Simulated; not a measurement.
BN

```cif
data_structure
_symmetry_space_group_name_H-M 'P 1'
_symmetry_Int_Tables_number 1
_cell_length_a 2.4387
_cell_length_b 2.4387
_cell_length_c 9.8867
_cell_angle_alpha 90.000
_cell_angle_beta 90.000
_cell_angle_gamma 120.000
_cell_volume 50.92
loop_
_atom_site_label
_atom_site_type_symbol
_atom_site_fract_x
_atom_site_fract_y
_atom_site_fract_z
_atom_site_occupancy
B1 B 0.00000 0.00000 0.00218 1
B2 B 0.66667 0.33333 0.33552 1
B3 B 0.33333 0.66667 0.66885 1
N1 N 0.00000 0.00000 0.33082 1
N2 N 0.66667 0.33333 0.66415 1
N3 N 0.33333 0.66667 0.99748 1
```

Space group R3m; a structure from a database of computed crystals, not necessarily the ambient phase; changed on purpose from its base cell (mode 4 frozen in at +0.025 Å, equal normal strain along x and y -0.0267); not relaxed (largest force 0.5 eV/Å); computed pressure about 22 GPa in this cell; PAW files of the earlier set (soft_1).

All numbers below come from an electronic-structure code, DFT PBE+D3(BJ), scalar-relativistic, plane waves, PAW.

Predict the valence pseudo-density and electron localisation function between the atoms.

Answer. B–N (1.41 Å): ρ is about 1.9 e/Å³ halfway; the ELF peaks at about 0.95 between the atoms (a polar covalent bond).

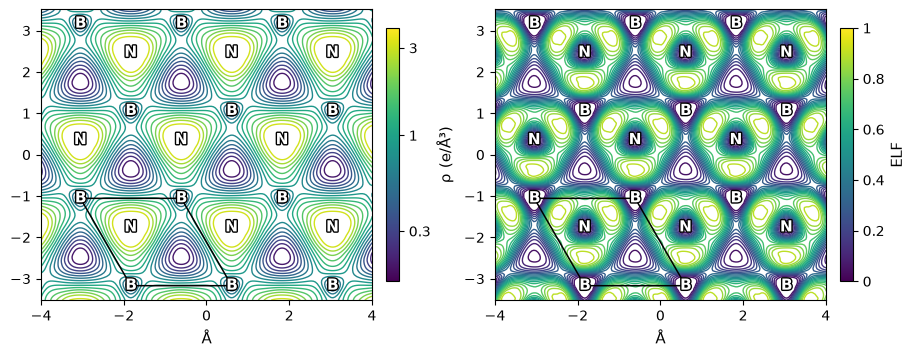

Computed valence pseudo-density and electron localisation function on the (001) plane of the conventional cell, in this order. 

In a PAW calculation such maps are meaningful between the atoms, not at the nuclei.

The PBE+D3(BJ) single point behind this (2 atoms in its input) took 4.3 s of wall time on one thread of Intel Xeon Platinum 8488C (Sapphire Rapids), with a peak memory of 0.39 GiB. Launch command: `dft run input.yaml --threads 1 --pin off --max-ram 2048MiB --backend cpu --events-out ev --progress --plain --runs-dir out`. The host was shared, and the program was a development build.
